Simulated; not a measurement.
# C3H12GaN: one molecule under many settings

How do the results and run time of C3H12GaN respond when the settings are drawn wide?

Method: the settings change from run to run; program: unnamed code, Gaussian basis.

## Step 1: The relaxed structure

The geometry comes from an earlier relaxation with PBE0-D4 in a triple-zeta def2 set; it is a stationary point, not always the lowest conformer.

17 atoms, charge 0, spin multiplicity 1.

Atoms are counted from 1 here; the program's logs count them from 0.

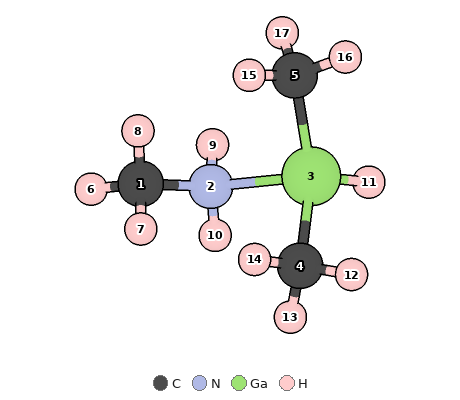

The geometry (carbon dark grey, nitrogen light blue, gallium green, hydrogen pink); atoms are numbered from 1 in the order of the file.

## Step 2: r2SCAN50/STO-3G

Options: a grid of angular degree 47, high accuracy.

in.yaml reads:

```yaml
crystal:
  periodic: [false, false, false]
  atoms:
    - {symbol: C, position_ang: [0.651720, 1.433702, -1.193558]}
    - {symbol: N, position_ang: [1.180286, 0.872936, 0.052067]}
    - {symbol: Ga, position_ang: [-0.007072, -0.712555, 0.912214]}
    - {symbol: C, position_ang: [0.061838, -2.042095, -0.571658]}
    - {symbol: C, position_ang: [-1.717123, 0.263894, 1.222985]}
    - {symbol: H, position_ang: [1.278726, 2.232494, -1.598309]}
    - {symbol: H, position_ang: [0.569297, 0.636557, -1.931842]}
    - {symbol: H, position_ang: [-0.348076, 1.824991, -1.007546]}
    - {symbol: H, position_ang: [1.264697, 1.591207, 0.762939]}
    - {symbol: H, position_ang: [2.110715, 0.495241, -0.089442]}
    - {symbol: H, position_ang: [0.930685, -0.971402, 2.174401]}
    - {symbol: H, position_ang: [-0.366694, -2.992262, -0.240156]}
    - {symbol: H, position_ang: [1.086113, -2.253722, -0.893257]}
    - {symbol: H, position_ang: [-0.511600, -1.721412, -1.446126]}
    - {symbol: H, position_ang: [-2.232624, 0.509770, 0.290158]}
    - {symbol: H, position_ang: [-2.399221, -0.357759, 1.810047]}
    - {symbol: H, position_ang: [-1.570669, 1.190014, 1.787083]}
basis:
  gaussian: {orbitals: STO-3G, final_grid: {core_spheres: 20, valence_spheres: 16, degree: 47}}
hamiltonian: {xc: {name: r2SCAN50}}
accuracy: high
output: {forces: true}
```

Run with:

```console
$ dft run in.yaml --threads 4 --pin off --events-out ev --progress --plain --max-ram 11315MiB
```

Output:

```text
Functional definition: r2SCAN50
  name "r2SCAN50"
  cite "Bursch, Neugebauer, Ehlert & Grimme, J. Chem. Phys. 156, 134105 (2022) doi:10.1063/5.0086040"
  cite "Furness, Kaplan, Ning, Perdew & Sun, J. Phys. Chem. Lett. 11, 8208 (2020) doi:10.1021/acs.jpclett.0c02405"
  cite "Furness, Kaplan, Ning, Perdew & Sun, J. Phys. Chem. Lett. 11, 9248 (2020) doi:10.1021/acs.jpclett.0c03077"
  parent r2scan
  parameter a = 0.5
  parameter k0 = 0.174
  parameter k1 = 0.065
  parameter a1 = 4.9479
  exchange = (1 - a)*r2scan_x(k0 = k0, k1 = k1, a1 = a1) + a*exact_x
  correlation = r2scan_c
1021 factors; integrals over basis functions are off by at most 3.0e-9 eV
mean field evaluation 1: about -56485.4722 eV, gradient 8.2e1 eV
mean field evaluation 2: about -56495.9755 eV, gradient 3.8e1 eV
mean field evaluation 4: about -56501.7898 eV, gradient 2.0e0 eV
mean field evaluation 8: about -56501.8692 eV, gradient 1.5e-1 eV
mean field evaluation 16: about -56501.8696 eV, gradient 5.7e-4 eV
mean field -56501.86956723 eV, -2076.4054082529 hartree, gradient 4.6e-8 eV, S^2 0.000000; 0 other end points of the search recorded, 0 dependent functions left out
the calculation of the forces begins
reference -56501.86956763 eV, -2076.4054082675 hartree; 34, 34 occupied and 16, 16 virtual orbitals, 1021 factors
Total energy: -56501.86956763 eV, -2076.4054082675 hartree
Atom 0 at     0.651720     1.433702    -1.193558 Å, force    -0.449526     0.416259    -0.981329 eV/Å
Atom 1 at     1.180286     0.872936     0.052067 Å, force    -2.006080    -2.394925     1.088385 eV/Å
Atom 2 at    -0.007072    -0.712555     0.912214 Å, force     0.235596    -0.467350     0.834109 eV/Å
Atom 3 at     0.061838    -2.042095    -0.571658 Å, force     0.097845     1.776223     1.646689 eV/Å
Atom 4 at    -1.717123     0.263894     1.222985 Å, force     2.188550    -0.933907    -0.462431 eV/Å
Atom 5 at     1.278726     2.232494    -1.598309 Å, force     0.080317    -0.005784     0.087152 eV/Å
Atom 6 at     0.569297     0.636557    -1.931842 Å, force     0.045040    -0.056331     0.009301 eV/Å
Atom 7 at    -0.348076     1.824991    -1.007546 Å, force    -0.013758     0.019867     0.068578 eV/Å
Atom 8 at     1.264697     1.591207     0.762939 Å, force     0.115742     0.961155     0.767527 eV/Å
Atom 9 at     2.110715     0.495241    -0.089442 Å, force     1.146100    -0.373622    -0.270596 eV/Å
Atom 10 at     0.930685    -0.971402     2.174401 Å, force    -1.697518     0.818826    -2.734855 eV/Å
Atom 11 at    -0.366694    -2.992262    -0.240156 Å, force     0.161559     0.385477    -0.126231 eV/Å
Atom 12 at     1.086113    -2.253722    -0.893257 Å, force    -0.376983     0.032381    -0.030322 eV/Å
Atom 13 at    -0.511600    -1.721412    -1.446126 Å, force     0.258017    -0.186256     0.217331 eV/Å
Atom 14 at    -2.232624     0.509770     0.290158 Å, force     0.106407     0.010127     0.370208 eV/Å
Atom 15 at    -2.399221    -0.357759     1.810047 Å, force     0.275589     0.237752    -0.241209 eV/Å
Atom 16 at    -1.570669     1.190014     1.787083 Å, force    -0.166896    -0.239891    -0.242306 eV/Å
Dipole moment:     0.693267     0.919453    -0.494195 e Å
```

Run time: 3.6 s. Hardware: 4 threads of Arm Neoverse V2, shared host; peak memory 0.64 GiB.

Largest force 3.321 eV/Å, dipole 6.02 D.

## Step 3: B2PLYP/def2-TZVPD

Set apart from the defaults: atoms shaken by 0.08 Å, density fitting with def2-universal-jkfit.

in.yaml reads:

```yaml
crystal:
  periodic: [false, false, false]
  atoms:
    - {symbol: C, position_ang: [0.733243, 1.404189, -1.106145]}
    - {symbol: N, position_ang: [1.184701, 0.877275, -0.006751]}
    - {symbol: Ga, position_ang: [0.044210, -0.643391, 1.074334]}
    - {symbol: C, position_ang: [0.107625, -1.927290, -0.573978]}
    - {symbol: C, position_ang: [-1.758909, 0.267821, 1.193084]}
    - {symbol: H, position_ang: [1.236046, 2.304158, -1.531660]}
    - {symbol: H, position_ang: [0.689192, 0.568288, -1.966165]}
    - {symbol: H, position_ang: [-0.318289, 1.825604, -1.021194]}
    - {symbol: H, position_ang: [1.344528, 1.626611, 0.616128]}
    - {symbol: H, position_ang: [1.995961, 0.390665, -0.002537]}
    - {symbol: H, position_ang: [0.929486, -1.100354, 2.019458]}
    - {symbol: H, position_ang: [-0.328211, -3.015705, -0.143527]}
    - {symbol: H, position_ang: [1.167764, -2.356627, -0.793337]}
    - {symbol: H, position_ang: [-0.581421, -1.700767, -1.494588]}
    - {symbol: H, position_ang: [-2.324953, 0.616472, 0.201042]}
    - {symbol: H, position_ang: [-2.435660, -0.327524, 1.827220]}
    - {symbol: H, position_ang: [-1.513741, 1.188000, 1.814178]}
basis:
  gaussian: {orbitals: def2-TZVPD, fitting: {mean_field: def2-universal-jkfit}}
hamiltonian: {xc: {name: B2PLYP}}
output: {forces: true}
```

Launched as before.

Output:

```text
Functional definition: B2PLYP
  name "B2PLYP"
  cite "Grimme, J. Chem. Phys. 124, 034108 (2006) doi:10.1063/1.2148954"
  cite "Becke, Phys. Rev. A 38, 3098 (1988) doi:10.1103/PhysRevA.38.3098"
  cite "Lee, Yang & Parr, Phys. Rev. B 37, 785 (1988) doi:10.1103/PhysRevB.37.785"
  parameter a = 0.53
  parameter c = 0.27
  exchange = (1 - a)*b88_x + a*exact_x
  correlation = (1 - c)*lyp_c + c*(mp2_os + mp2_ss)
784 factors; integrals over basis functions are off by at most 5.6e-1 eV
mean field evaluation 1: about -57140.7278 eV, gradient 7.0e1 eV
mean field evaluation 2: about -57140.7304 eV, gradient 7.0e1 eV
mean field evaluation 4: about -57151.0687 eV, gradient 5.1e0 eV
mean field evaluation 8: about -57151.1159 eV, gradient 1.1e-1 eV
mean field evaluation 16: about -57151.1159 eV, gradient 1.1e-5 eV
mean field -57151.11589651 eV, -2100.2647707789 hartree, gradient 6.5e-6 eV, S^2 0.000000; 0 other end points of the search recorded, 0 dependent functions left out
13 core orbitals not correlated: weight in the atoms' cores, before any rotation towards them, 1.000 or more for the frozen orbitals, at most 0.000 for the correlated occupied ones
reference -57151.11611975 eV, -2100.2647789831 hartree; 21, 21 occupied and 276, 276 virtual orbitals, 784 factors
second order -33.15363095 eV of doubles, -0.00000000 eV of singles
the calculation of the forces begins
Total energy: -57160.06760011 eV, -2100.5937398187 hartree
Atom 0 at     0.733243     1.404189    -1.106145 Å, force    -3.954840     1.644380    -9.207637 eV/Å
Atom 1 at     1.184701     0.877275    -0.006751 Å, force    -0.537847    -0.716086     6.593337 eV/Å
Atom 2 at     0.044210    -0.643391     1.074334 Å, force    -3.504881     0.402252    -4.869814 eV/Å
Atom 3 at     0.107625    -1.927290    -0.573978 Å, force    -0.709692    -3.236852     0.508230 eV/Å
Atom 4 at    -1.758909     0.267821     1.193084 Å, force    -0.242415     1.512333    -0.333063 eV/Å
Atom 5 at     1.236046     2.304158    -1.531660 Å, force     0.475463    -0.720551     0.252574 eV/Å
Atom 6 at     0.689192     0.568288    -1.966165 Å, force    -0.037905     2.026473     1.720441 eV/Å
Atom 7 at    -0.318289     1.825604    -1.021194 Å, force     0.903437    -0.955700     0.182181 eV/Å
Atom 8 at     1.344528     1.626611     0.616128 Å, force     0.239463     0.776115     1.506717 eV/Å
Atom 9 at     1.995961     0.390665    -0.002537 Å, force     3.226685    -1.865551    -0.782999 eV/Å
Atom 10 at     0.929486    -1.100354     2.019458 Å, force     2.636948    -0.958563     3.181922 eV/Å
Atom 11 at    -0.328211    -3.015705    -0.143527 Å, force     0.604751     2.722895    -0.935991 eV/Å
Atom 12 at     1.167764    -2.356627    -0.793337 Å, force    -1.597493     1.217922    -0.350529 eV/Å
Atom 13 at    -0.581421    -1.700767    -1.494588 Å, force     1.704570    -0.427625     1.507451 eV/Å
Atom 14 at    -2.324953     0.616472     0.201042 Å, force     1.407586    -0.930647     2.170248 eV/Å
Atom 15 at    -2.435660    -0.327524     1.827220 Å, force     0.049080     0.194428    -0.402208 eV/Å
Atom 16 at    -1.513741     1.188000     1.814178 Å, force    -0.662909    -0.685224    -0.740860 eV/Å
Dipole moment:     0.539279     0.740807    -0.076755 e Å
```

Run time: 23 s. Hardware: 4 threads of Arm Neoverse V2, shared host; peak memory 0.87 GiB.

Largest force 10.155 eV/Å, dipole 4.42 D.

## Step 4: wB97M-V/cc-pVTZ-DK

in.yaml reads:

```yaml
crystal:
  periodic: [false, false, false]
  atoms:
    - {symbol: C, position_ang: [0.651720, 1.433702, -1.193558]}
    - {symbol: N, position_ang: [1.180286, 0.872936, 0.052067]}
    - {symbol: Ga, position_ang: [-0.007072, -0.712555, 0.912214]}
    - {symbol: C, position_ang: [0.061838, -2.042095, -0.571658]}
    - {symbol: C, position_ang: [-1.717123, 0.263894, 1.222985]}
    - {symbol: H, position_ang: [1.278726, 2.232494, -1.598309]}
    - {symbol: H, position_ang: [0.569297, 0.636557, -1.931842]}
    - {symbol: H, position_ang: [-0.348076, 1.824991, -1.007546]}
    - {symbol: H, position_ang: [1.264697, 1.591207, 0.762939]}
    - {symbol: H, position_ang: [2.110715, 0.495241, -0.089442]}
    - {symbol: H, position_ang: [0.930685, -0.971402, 2.174401]}
    - {symbol: H, position_ang: [-0.366694, -2.992262, -0.240156]}
    - {symbol: H, position_ang: [1.086113, -2.253722, -0.893257]}
    - {symbol: H, position_ang: [-0.511600, -1.721412, -1.446126]}
    - {symbol: H, position_ang: [-2.232624, 0.509770, 0.290158]}
    - {symbol: H, position_ang: [-2.399221, -0.357759, 1.810047]}
    - {symbol: H, position_ang: [-1.570669, 1.190014, 1.787083]}
basis:
  gaussian: {orbitals: cc-pVTZ-DK}
hamiltonian: {xc: {name: wB97M-V}}
output: {forces: true}
```

The command is unchanged.

Output:

```text
Functional definition: wB97M-V
  name "wB97M-V"
  cite "Mardirossian & Head-Gordon, J. Chem. Phys. 144, 214110 (2016) doi:10.1063/1.4952647"
  cite "Becke, J. Chem. Phys. 107, 8554 (1997) doi:10.1063/1.475007"
  cite "Vydrov & Van Voorhis, J. Chem. Phys. 133, 244103 (2010) doi:10.1063/1.3521275"
  # Of w^i u^j: cxij and so on, Table III.
  parameter omega = 0.3/bohr
  parameter cx = 0.15
  parameter cx01 = 1.007
  parameter cx10 = 0.259
  parameter css00 = 0.443
  parameter css04 = -1.437
  parameter css10 = -4.535
  parameter css20 = -3.390
  parameter css43 = 4.278
  parameter cos00 = 1.000
  parameter cos10 = 1.358
  parameter cos20 = 2.924
  parameter cos21 = -8.812
  parameter cos60 = -1.390
  parameter cos61 = 9.142
  parameter b = 6.0
  parameter c = 0.01
  gx(w, u) = 1 - cx + cx01*u + cx10*w
  gss(w, u) = css00 + css04*u^4 + css10*w + css20*w^2 + css43*w^4*u^3
  gos(w, u) = cos00 + cos10*w + (cos20 + cos21*u)*w^2 + (cos60 + cos61*u)*w^6
  exchange = spin_sum(e_x_unif_sr(omega)*gx(b97_w, b97_u_x)) + cx*exact_x_sr(omega) + exact_x_lr(omega)
  correlation = spin_sum(e_c_pw_mod_same_spin*gss(b97_w, b97_u_same))
      + integral(e_c_pw_mod_opposite_spin*gos(b97_w_opposite, b97_u_opposite)) + vv10(b, c)
1784 factors; their error is unknown
477 factors; integrals over basis functions are off by at most 6.9e-6 eV
mean field evaluation 1: about -57680.3206 eV, gradient 6.6e1 eV
mean field evaluation 2: about -57683.4080 eV, gradient 5.3e1 eV
mean field evaluation 4: about -57689.2513 eV, gradient 2.1e0 eV
mean field evaluation 8: about -57689.2738 eV, gradient 1.0e-1 eV
mean field evaluation 16: about -57689.3828 eV, gradient 1.9e-4 eV
mean field -57689.38276937 eV, -2120.0457135063 hartree, gradient 2.6e-5 eV, S^2 0.000000; 0 other end points of the search recorded, 0 dependent functions left out
the calculation of the forces begins
reference -57689.38283071 eV, -2120.0457157605 hartree; 34, 34 occupied and 297, 297 virtual orbitals, 1784 factors
Total energy: -57689.38283071 eV, -2120.0457157605 hartree
Relativity: scalar
Atom 0 at     0.651720     1.433702    -1.193558 Å, force    -0.117480     0.122773    -0.274458 eV/Å
Atom 1 at     1.180286     0.872936     0.052067 Å, force     0.122484    -0.065212     0.205348 eV/Å
Atom 2 at    -0.007072    -0.712555     0.912214 Å, force    -0.015148    -0.106167     0.121487 eV/Å
Atom 3 at     0.061838    -2.042095    -0.571658 Å, force    -0.001029     0.035228     0.039784 eV/Å
Atom 4 at    -1.717123     0.263894     1.222985 Å, force     0.045922    -0.025628    -0.007536 eV/Å
Atom 5 at     1.278726     2.232494    -1.598309 Å, force    -0.063262    -0.078458     0.038120 eV/Å
Atom 6 at     0.569297     0.636557    -1.931842 Å, force     0.006686     0.060821     0.062128 eV/Å
Atom 7 at    -0.348076     1.824991    -1.007546 Å, force     0.079620    -0.033678    -0.011363 eV/Å
Atom 8 at     1.264697     1.591207     0.762939 Å, force     0.007391    -0.017278    -0.025159 eV/Å
Atom 9 at     2.110715     0.495241    -0.089442 Å, force    -0.022461     0.021389     0.004889 eV/Å
Atom 10 at     0.930685    -0.971402     2.174401 Å, force    -0.136170     0.041737    -0.188637 eV/Å
Atom 11 at    -0.366694    -2.992262    -0.240156 Å, force     0.032416     0.076178    -0.021770 eV/Å
Atom 12 at     1.086113    -2.253722    -0.893257 Å, force    -0.072032     0.021737     0.022716 eV/Å
Atom 13 at    -0.511600    -1.721412    -1.446126 Å, force     0.041549    -0.017574     0.061995 eV/Å
Atom 14 at    -2.232624     0.509770     0.290158 Å, force     0.040538    -0.016337     0.062955 eV/Å
Atom 15 at    -2.399221    -0.357759     1.810047 Å, force     0.056397     0.045089    -0.045998 eV/Å
Atom 16 at    -1.570669     1.190014     1.787083 Å, force    -0.005422    -0.064620    -0.044502 eV/Å
Dipole moment:     0.458554     0.708581    -0.455938 e Å
```

It took 22 s on 4 threads of Arm Neoverse V2, shared host; peak memory 1.7 GiB.

Largest force 0.323 eV/Å, dipole 4.61 D.

## Step 5: B97/def2-TZVPP

Options: atoms shaken by 0.03 Å, density fitting with cc-pVTZ-jkfit.

in.yaml reads:

```yaml
crystal:
  periodic: [false, false, false]
  atoms:
    - {symbol: C, position_ang: [0.655265, 1.467103, -1.180044]}
    - {symbol: N, position_ang: [1.194248, 0.900945, -0.002266]}
    - {symbol: Ga, position_ang: [0.027708, -0.735503, 0.860417]}
    - {symbol: C, position_ang: [0.104495, -2.008665, -0.581128]}
    - {symbol: C, position_ang: [-1.674806, 0.276805, 1.258623]}
    - {symbol: H, position_ang: [1.312911, 2.253928, -1.612542]}
    - {symbol: H, position_ang: [0.569318, 0.650741, -1.918466]}
    - {symbol: H, position_ang: [-0.298108, 1.837828, -0.998655]}
    - {symbol: H, position_ang: [1.250463, 1.580819, 0.788789]}
    - {symbol: H, position_ang: [2.153528, 0.435853, -0.099634]}
    - {symbol: H, position_ang: [0.909948, -0.990390, 2.202492]}
    - {symbol: H, position_ang: [-0.403395, -3.031077, -0.232487]}
    - {symbol: H, position_ang: [1.047084, -2.309688, -0.872709]}
    - {symbol: H, position_ang: [-0.480389, -1.724943, -1.414493]}
    - {symbol: H, position_ang: [-2.239633, 0.495874, 0.300262]}
    - {symbol: H, position_ang: [-2.399922, -0.352025, 1.817011]}
    - {symbol: H, position_ang: [-1.569095, 1.221326, 1.760864]}
basis:
  gaussian: {orbitals: def2-TZVPP, fitting: {mean_field: cc-pVTZ-jkfit}}
hamiltonian: {xc: {name: B97}}
output: {forces: true}
```

Same command.

Output:

```text
Functional definition: B97
  name "B97"
  cite "Becke, J. Chem. Phys. 107, 8554 (1997) doi:10.1063/1.475007"
  parameter cx = 0.1943
  parameter cx0 = 0.8094
  parameter cx1 = 0.5073
  parameter cx2 = 0.7481
  parameter css0 = 0.1737
  parameter css1 = 2.3487
  parameter css2 = -2.4868
  parameter cos0 = 0.9454
  parameter cos1 = 0.7471
  parameter cos2 = -4.5961
  exchange = spin_sum(e_x_unif_s*poly(b97_u_x, cx0, cx1, cx2)) + cx*exact_x
  correlation = spin_sum(e_c_pw_same_spin*poly(b97_u_same, css0, css1, css2))
      + integral(e_c_pw_opposite_spin*poly(b97_u_opposite, cos0, cos1, cos2))
883 factors; integrals over basis functions are off by at most 7.3e-1 eV
mean field evaluation 1: about -57154.1562 eV, gradient 9.4e1 eV
mean field evaluation 2: about -57139.3597 eV, gradient 1.2e2 eV
mean field evaluation 4: about -57172.6092 eV, gradient 6.6e0 eV
mean field evaluation 8: about -57172.7022 eV, gradient 1.0e-1 eV
mean field -57172.70222069 eV, -2101.0580535608 hartree, gradient 7.8e-5 eV, S^2 0.000000; 0 other end points of the search recorded, 0 dependent functions left out
the calculation of the forces begins
reference -57172.70225331 eV, -2101.0580547595 hartree; 34, 34 occupied and 306, 306 virtual orbitals, 883 factors
Total energy: -57172.70225331 eV, -2101.0580547595 hartree
Atom 0 at     0.655265     1.467103    -1.180044 Å, force     1.912460    -0.284958    -2.393509 eV/Å
Atom 1 at     1.194248     0.900945    -0.002266 Å, force     2.186265    -1.062520     2.871075 eV/Å
Atom 2 at     0.027708    -0.735503     0.860417 Å, force    -0.145726     0.765745     1.480444 eV/Å
Atom 3 at     0.104495    -2.008665    -0.581128 Å, force    -2.611000    -2.685005     1.541997 eV/Å
Atom 4 at    -1.674806     0.276805     1.258623 Å, force    -1.199433    -0.772210    -1.464981 eV/Å
Atom 5 at     1.312911     2.253928    -1.612542 Å, force    -0.478138    -0.249990     0.106698 eV/Å
Atom 6 at     0.569318     0.650741    -1.918466 Å, force    -0.067984     0.426015     0.044917 eV/Å
Atom 7 at    -0.298108     1.837828    -0.998655 Å, force    -1.753341     0.799666     0.348646 eV/Å
Atom 8 at     1.250463     1.580819     0.788789 Å, force     0.149529    -0.722905    -0.956966 eV/Å
Atom 9 at     2.153528     0.435853    -0.099634 Å, force    -1.757473     1.211208    -0.025667 eV/Å
Atom 10 at     0.909948    -0.990390     2.202492 Å, force    -0.008560     0.048863    -0.344743 eV/Å
Atom 11 at    -0.403395    -3.031077    -0.232487 Å, force     0.897133     1.979486    -0.491218 eV/Å
Atom 12 at     1.047084    -2.309688    -0.872709 Å, force     2.237338    -0.490405    -0.782297 eV/Å
Atom 13 at    -0.480389    -1.724943    -1.414493 Å, force    -0.566851     0.412117    -1.167467 eV/Å
Atom 14 at    -2.239633     0.495874     0.300262 Å, force     0.570730    -0.113776     0.741037 eV/Å
Atom 15 at    -2.399922    -0.352025     1.817011 Å, force     0.465779     0.291634     0.020138 eV/Å
Atom 16 at    -1.569095     1.221326     1.760864 Å, force     0.169272     0.447036     0.471896 eV/Å
Dipole moment:     0.471770     0.637842    -0.507307 e Å
```

It took 11 s on 4 threads of Arm Neoverse V2, shared host; peak memory 0.84 GiB.

Largest force 4.050 eV/Å, dipole 4.52 D.

## Step 6: rPW86-PBE/6-31G*

This run has atoms shaken by 0.15 Å, D3(BJ) dispersion.

in.yaml reads:

```yaml
crystal:
  periodic: [false, false, false]
  atoms:
    - {symbol: C, position_ang: [0.715532, 1.412342, -1.131850]}
    - {symbol: N, position_ang: [1.511009, 0.768023, -0.187125]}
    - {symbol: Ga, position_ang: [-0.017586, -0.687505, 0.824142]}
    - {symbol: C, position_ang: [-0.158870, -2.019041, -0.457794]}
    - {symbol: C, position_ang: [-1.533057, 0.189068, 1.123996]}
    - {symbol: H, position_ang: [1.277014, 2.435203, -1.737884]}
    - {symbol: H, position_ang: [0.683722, 0.442698, -1.820940]}
    - {symbol: H, position_ang: [-0.214943, 1.812416, -0.809312]}
    - {symbol: H, position_ang: [1.295314, 1.773112, 0.801288]}
    - {symbol: H, position_ang: [2.146526, 0.537235, 0.001280]}
    - {symbol: H, position_ang: [0.869721, -0.934794, 1.983276]}
    - {symbol: H, position_ang: [-0.436458, -3.035138, -0.360048]}
    - {symbol: H, position_ang: [0.938137, -2.307849, -0.929228]}
    - {symbol: H, position_ang: [-0.650961, -1.850009, -1.367704]}
    - {symbol: H, position_ang: [-2.560317, 0.473365, 0.024223]}
    - {symbol: H, position_ang: [-2.579850, -0.282758, 1.701425]}
    - {symbol: H, position_ang: [-1.661189, 1.181943, 1.900857]}
basis:
  gaussian: {orbitals: "6-31G*"}
hamiltonian: {xc: {name: rPW86-PBE}, dispersion: d3bj}
```

Same command.

Output:

```text
Functional definition: rPW86-PBE
  name "rPW86-PBE"
  cite "Murray, Lee & Langreth, J. Chem. Theory Comput. 5, 2754 (2009) doi:10.1021/ct900365q"
  cite "Perdew, Burke & Ernzerhof, Phys. Rev. Lett. 77, 3865 (1996) doi:10.1103/PhysRevLett.77.3865"
  parent pbe
  exchange = rpw86_x
  correlation = pbe_c
1617 factors; their error is unknown
mean field evaluation 1: about -57162.4562 eV, gradient 1.1e2 eV
mean field evaluation 2: about -57098.2672 eV, gradient 1.7e2 eV
mean field evaluation 4: about -57187.0624 eV, gradient 2.4e1 eV
mean field evaluation 8: about -57188.3963 eV, gradient 1.2e-1 eV
mean field evaluation 16: about -57188.3184 eV, gradient 7.1e-4 eV
mean field -57188.31838231 eV, -2101.6319369156 hartree, gradient 4.8e-5 eV, S^2 0.000000; 0 other end points of the search recorded, 0 dependent functions left out
reference -57188.31851016 eV, -2101.6319416137 hartree; 34, 34 occupied and 85, 85 virtual orbitals, 1617 factors
Total energy: -57188.70581162 eV, -2101.6461746800 hartree
```

Wall time 3.9 s (4 threads of Arm Neoverse V2, shared host); peak memory 0.64 GiB.

[end of part 1 of 2]
